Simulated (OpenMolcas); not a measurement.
# H2O (water) at 3 levels

Wanted: a comparison of 3 runs (PBE/3-21G, UPBE/3-21G, CISD/3-21G) of H2O (water). 

Program for the calculation: OpenMolcas 26.06.

**Experimental background.**

The water molecule has been measured as vapour, isolated in solid neon, and enclosed singly in $\mathrm{C_{60}}$, where the cage alters its properties.

Infrared absorption of solid $\mathrm{H_2O@C_{60}}$ at 5 K puts the bending fundamental $\nu_2$ at $1569.2\ \mathrm{cm^{-1}}$ for ortho and $1571.0\ \mathrm{cm^{-1}}$ for para water, and the symmetric stretch $\nu_1$ at $3573.2$ and $3573.7\ \mathrm{cm^{-1}}$ respectively [2]. The antisymmetric stretch $\nu_3$, an average of two rovibrational lines, is $3659.6\ \mathrm{cm^{-1}}$ [2]. Combination bands lie at $5205.2$ ($\nu_2+\nu_3$), $6716.6$ ($2\nu_2+\nu_3$, 10 K) and $7065.8\ \mathrm{cm^{-1}}$ ($\nu_1+\nu_3$) [2]. The overtones $2\nu_2$, $3105.5\ \mathrm{cm^{-1}}$ at 10 K, and $2\nu_1$, $7027.0\ \mathrm{cm^{-1}}$, are estimates from para lines less their rotational energy [2]. Relative to free water, the cage lowers the bend and its overtone by 1.6% and the other frequencies by about 2.4% [2]. In solid neon at 6.5 K, a water band in the bending region appears at $1595.9\ \mathrm{cm^{-1}}$ [3]. Anharmonicity places the fundamentals of free water below its harmonic wavenumbers, by roughly $180\ \mathrm{cm^{-1}}$ for the stretches and $50\ \mathrm{cm^{-1}}$ for the bend, and the cage shift is additional.

The caged molecule also absorbs at $110\ \mathrm{cm^{-1}}$ through quantised motion of its centre of mass [2]. Fitted ground-state rotational constants, which absorb translation–rotation coupling, are $A=24.15\pm0.17$, $B=15.3\pm0.8$ and $C=8.48\pm0.07\ \mathrm{cm^{-1}}$ [2]. The dipole moment is $0.50\pm0.05$ D from infrared intensities, against $0.51\pm0.05$ D from earlier dielectric measurements [2]. Both are about a quarter of the free-molecule value, a reduction ascribed to the opposing dipole induced in the cage [2].

For $\mathrm{H_2{}^{17}O}$ vapour at 0.1–0.3 Pa, Lamb-dip spectroscopy gives $216698971.73\pm0.02$ MHz for the $1_{11}\leftarrow0_{00}$ line of the $(200)\leftarrow(000)$ overtone, with hyperfine structure removed [4]. This is a single rovibrational line, not the band origin. The $^{17}\mathrm{O}$ quadrupole coupling constants in the excited (200) state are $\chi_{aa}=-8.86\pm0.09$ and $\chi_{bb}=-1.86\pm0.14$ MHz, with $3\sigma$ uncertainties [4].

Electron impact gives an appearance energy of $12.6\pm0.5$ eV for $\mathrm{H_2O^+}$, measured on residual water from a copper carboxylate sample [5]. Emission from excited $\mathrm{H_2O^+}$ in high bending levels begins at $15.8\pm0.3$ eV, compared with an earlier $15.0\pm0.5$ eV [1]; these are not lowest ionisation energies.

Dissociation to $\mathrm{OH}(A\,^2\Sigma^+)$ has an emission threshold of $9.4\pm0.3$ eV, just above the thermochemical minimum, while an earlier measurement gave $9.0\pm0.3$ eV [1]. The two agree within their uncertainties. Balmer-$\alpha$ emission from the hydrogen fragment starts at $17.74\pm0.3$ eV, and emission from $\mathrm{OH^+}(A\,^3\Pi)$ at about $23.0\pm0.3$ eV [1]. The latter exceeds its thermochemical minimum by more than 1 eV, so it is better read as an onset of detectable emission than as a reaction energy.

Sources

[1] "Diagnostics of collisions between electrons and water molecules in near-ultraviolet and visible wavelengths" (2019, arXiv:1909.08878)
[2] "Infrared spectroscopy of endohedral water in C$_{60}$" (2021, arXiv:2102.06389)
[3] "Separate silicate and carbonaceous solids formed from mixed atomic and molecular species diffusing in neon ice" (2020, arXiv:2002.10728)
[4] "Hyperfine-Resolved Near-Infrared Spectra of H217O" (2021, doi:10.1021/acs.jpca.1c05681)
[5] "Electron interaction with copper(II) carboxylate compounds" (2018, doi:10.3762/bjnano.9.38)

This is context; the session makes no direct comparison.

## 1. The system as given

The species is H2O (3 atoms), meant as a singlet with charge 0. SMILES: `O`. The O1–H2 distance was set to 1.439 Å, away from the relaxed value. At this shape a bond of the SMILES string is far longer than usual.

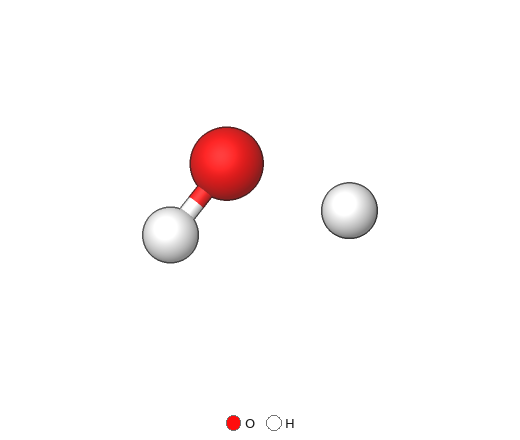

Viewed from a chosen angle; oxygen red, hydrogen white.

## 2. The energy at PBE/3-21G (run 1)

The input, job.inp:

```
>>> EXPORT MOLCAS_PRINT=2

&GATEWAY
  BasLib=$CurrDir
  BasisSet
  O.3-21G....
  O1 -0.687267 0.026115 -0.368531 angstrom
  End of Basis
  BasisSet
  H.3-21G....
  H2 0.466500 0.548400 0.315300 angstrom
  H3 -0.548367 -0.922685 -0.402631 angstrom
  End of Basis

&SEWARD
  GridInput
  Grid=UltraFine
  End of Grid

&SCF
  KSDFT=PBE
  Thresholds=1e-10 1e-07 1e-07 1e-05
  PrOrbitals=1 1
```

The basis set 3-21G is read from a file made from the Basis Set Exchange's data (not shown).

Run with:

```console
$ export MOLCAS_MEM=1860
$ pymolcas job.inp > job.log
```

What it wrote:

```text
--- Start Module: gateway ---
[...]
--- Stop Module: gateway /rc=_RC_ALL_IS_WELL_ ---
--- Start Module: seward ---
[...]
      Basis functions           13
--- Stop Module: seward /rc=_RC_ALL_IS_WELL_ ---
--- Start Module: scf ---
[...]
       Convergence after  10 Iterations
[...]
::    Total KS-DFT energy                             -75.8209502155
[...]
      Total spin, S                                     0.0000000000
[...]
      Total electronic charge=   10.000000
      Total            charge=   -0.000000
[...]
      Dipole Moment (debye):
      Origin of the operator (angstrom)=   -0.6149    0.0022   -0.3322
                   X=  1.4271E+00               Y= -1.2121E+00               Z=  6.3200E-01           Total=  1.9762E+00
      Quadrupole Moment (debye*angstrom):
[...]
--- Stop Module: scf /rc=_RC_ALL_IS_WELL_ ---
[...]
```

Run time: 2.9 s. Hardware: 1 thread of Arm Neoverse V1, shared host; peak memory 0.37 GiB.

## 3. A single-point energy at UPBE/3-21G (run 2)

The input, job.input:

```
* H2O Kohn-Sham DFT

&GATEWAY
 BasLib=$CurrDir
 BasisSet
 O.3-21G....
 O1 -0.687267 0.026115 -0.368531 angstrom
 End of Basis
 BasisSet
 H.3-21G....
 H2 0.466500 0.548400 0.315300 angstrom
 H3 -0.548367 -0.922685 -0.402631 angstrom
 End of Basis

&SEWARD
 GridInput
 Grid=UltraFine
 End of Grid

&SCF
 UHF
 KSDFT=PBE
 Thresholds=1e-10 1e-07 1e-07 1e-05
 Scramble=0.25
 PrOrbitals=1 1
```

The basis set 3-21G is read from a file made from the Basis Set Exchange's data (not shown).

Run with:

```console
$ export MOLCAS_MEM=1860
$ pymolcas job.input > job.log
```

What it wrote:

```text
--- Start Module: gateway ---
[...]
--- Stop Module: gateway /rc=_RC_ALL_IS_WELL_ ---
--- Start Module: seward ---
[...]
      Basis functions           13
--- Stop Module: seward /rc=_RC_ALL_IS_WELL_ ---
--- Start Module: scf ---
[...]
       Convergence after  15 Iterations
[...]
::    Total KS-DFT energy                             -75.8209502155
[...]
      Total spin, S                                    -0.0000000000
[...]
      Total electronic charge=   10.000000
      Total            charge=   -0.000000
[...]
      Dipole Moment (debye):
      Origin of the operator (angstrom)=   -0.6149    0.0022   -0.3322
                   X=  1.4271E+00               Y= -1.2121E+00               Z=  6.3200E-01           Total=  1.9762E+00
      Quadrupole Moment (debye*angstrom):
[...]
--- Stop Module: scf /rc=_RC_ALL_IS_WELL_ ---
[...]
```

Wall time 4.8 s (1 thread of Arm Neoverse V1, shared host); peak memory 0.37 GiB.

## 4. A single-point energy at CISD/3-21G (run 3)

The input, job.input:

```
>>> EXPORT MOLCAS_PRINT=2

&GATEWAY
  BasLib=$CurrDir
  BasisSet
  O.3-21G....
  O1 -0.687267 0.026115 -0.368531 angstrom
  End of Basis
  BasisSet
  H.3-21G....
  H2 0.466500 0.548400 0.315300 angstrom
  H3 -0.548367 -0.922685 -0.402631 angstrom
  End of Basis

&SEWARD

&SCF
  Thresholds=1e-10 1e-07 1e-07 1e-05
  PrOrbitals=1 1

&MOTRA
  Frozen=1

&GUGA
  Electrons=8
  Spin=1
  Inactive=4
  Active=0
  CIAll=1

&CPF
  SDCI
```

The basis set 3-21G is read from a file made from the Basis Set Exchange's data (not shown).

Run with:

```console
$ export MOLCAS_MEM=1860
$ pymolcas job.input > job.log
```

What it wrote:

```text
--- Start Module: gateway ---
[...]
--- Stop Module: gateway /rc=_RC_ALL_IS_WELL_ ---
[...]
      Basis functions           13
[...]
       Convergence after  12 Iterations
[...]
::    Total SCF energy                                -75.4939162713
[...]
      Total spin, S                                     0.0000000000
[...]
      *** WARNING: Default frozen orbitals is overwritten by user input.
      *** Default values:   1
[...]
--- Start Module: guga ---
[...]
--- Stop Module: guga /rc=_RC_ALL_IS_WELL_ ---
--- Start Module: cpf ---
[...]
      Active orbitals                            0       0
[...]
      Spin quantum number                      0.0
[...]
     FINAL CI ENERGY           -75.64107878
     FINAL CORRELATION ENERGY   -0.14716251  REFERENCE ENERGY     -75.49391627
[...]
     REL. CI ENERGY            -75.64107878
[...]
      Total electronic charge=   10.000000
      Total            charge=    0.000000
[...]
      Dipole Moment (debye):
      Origin of the operator (angstrom)=   -0.6149    0.0022   -0.3322
                   X=  1.4250E+00               Y= -1.3491E+00               Z=  6.1508E-01           Total=  2.0564E+00
      Quadrupole Moment (debye*angstrom):
[...]
--- Stop Module: cpf /rc=_RC_ALL_IS_WELL_ ---
[...]
```

It took 1.8 s on 1 thread of Arm Neoverse V1, shared host; peak memory 0.37 GiB.

## 5. The series

```tsv
run	level	scramble	integration grid	energy (Eh)	dipole moment (D) of the reference	HOMO energy (eV)	LUMO energy (eV)	wall time
1	PBE/3-21G	–	UltraFine	-75.820950	1.98	-5.11	-1.81	2.9 s
2	UPBE/3-21G	0.25	UltraFine	-75.820950	1.98	-5.11	-1.81	4.8 s
3	CISD/3-21G	–	–	-75.641079	2.28	-13.08	3.59	1.8 s
```

## 6. Outcome

| quantity | value |
| --- | --- |
| run 3: total energy | -75.64108 Eh |
| run 3: dipole moment (mean-field density) | 2.28 D |
| run 3: HOMO energy (Hartree–Fock orbitals) | -13.08 eV |
| run 3: LUMO energy (Hartree–Fock orbitals) | 3.59 eV |
| run 3: HOMO–LUMO gap (Hartree–Fock orbitals) | 16.67 eV |
| run 3: correlation energy (1 core orbital frozen) | -147.2 mEh |

All runs together took 9.5 s, the longest 4.8 s.
